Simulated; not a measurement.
# V_O(2) in LiLaO₂: formation energy and charge states

An O vacancy (V_O(2)) in LiLaO₂ (P2₁/c), in a supercell of 64 atoms. The total energies were computed with PBEsol. The number in brackets tells inequivalent sites apart, in the order of the run's input. Formation energies are given with chemical potentials of the pure elements. For O this is the O-rich limit, where the defect costs the most; other conditions shift all charge states alike. The solid line is the lowest formation energy, dotted lines continue each charge state, and the slope is the charge.

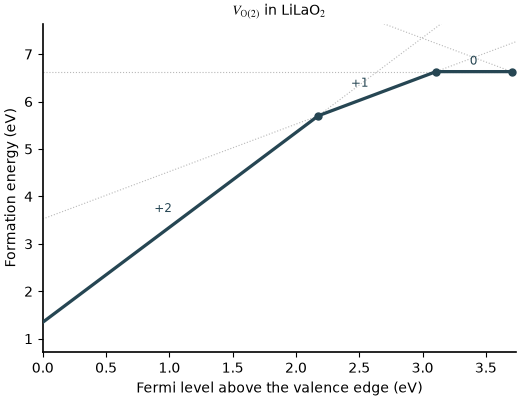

**Where is the level ε(+1/0)?** 3.11 eV above the valence edge, which is 0.63 eV below the conduction edge.

**Does it act as a donor or an acceptor when the Fermi level is in the middle of the gap?** As a donor: it is positively charged.

Levels within about 0.2 eV of a band edge can't be told from shallow ones in a cell of 64 atoms. Charge states from +2 to −1 were run. Charged states carry corrections for the periodic images and the potential's zero, of up to 0.19 eV. The gap of 3.74 eV is that of PBEsol, which is as a rule too small; with a hybrid functional levels can move by an eV or more too. Whether LiLaO₂ takes this structure at room conditions isn't tested here.

Wall times in the study that this comes from, which may hold more runs than are used here, all on 4 threads of Intel Xeon Platinum 8259CL at 2.50GHz (Skylake/Cascade Lake), shared host:

| run | level | formula | atoms | charge | k-mesh | cutoff | runs | wall time |
| --- | --- | --- | --- | --- | --- | --- | --- | --- |
| relaxation of atoms | PBEsol, spin-polarised | Li16La16O31 | 63 | -1 | 1×1×1 | 420 eV | 1 | 4.2 min |
| relaxation of atoms | PBEsol | Li16La16O31 | 63 | 0 | 1×1×1 | 420 eV | 1 | 84 s |
| relaxation of atoms | PBEsol, spin-polarised | Li16La16O31 | 63 | +1 | 1×1×1 | 420 eV | 1 | 2.7 min |
| relaxation of atoms | PBEsol | Li16La16O31 | 63 | +2 | 1×1×1 | 420 eV | 1 | 2 min |
| relaxation of atoms | PBEsol, spin-polarised | Li16La16O31 | 63 | 0 | 1×1×1 | 420 eV | 1 | 4 min |
| relaxation of atoms | PBEsol | LiLaO2 | 64 | 0 | 1×1×1 | 420 eV | 1 | 20 s |
| SCF and bands | PBEsol | LiLaO2 | 16 | 0 | 5×5×5 | 420 eV | 2 | 59 s each |
| SCF and fields at the nuclei, from a saved state | PBEsol, spin-polarised | Li16La16O31 | 63 | -1 | 2×2×2 | 420 eV | 1 | 3 min |
| SCF, from a saved state | PBEsol | Li16La16O31 | 63 | 0 | 2×2×2 | 420 eV | 4 | 59 to 73 s each |
| SCF and fields at the nuclei, from a saved state | PBEsol, spin-polarised | Li16La16O31 | 63 | +1 | 2×2×2 | 420 eV | 1 | 2.6 min |
| SCF, from a saved state | PBEsol | Li16La16O31 | 63 | +2 | 2×2×2 | 420 eV | 1 | 61 s |
| SCF and fields at the nuclei, from a saved state | PBEsol, spin-polarised | Li16La16O31 | 63 | 0 | 2×2×2 | 420 eV | 1 | 2.9 min |
| SCF | PBEsol | LiLaO2 | 64 | 0 | 2×2×2 | 420 eV | 1 | 44 s |
| place-levels (post-processing) | PBEsol | Li16La16O31 | 63 | 0 | – | – | 1 | 0.93 s |

Each time is that of one step. Some steps read the files of earlier runs, which need not all be listed here.
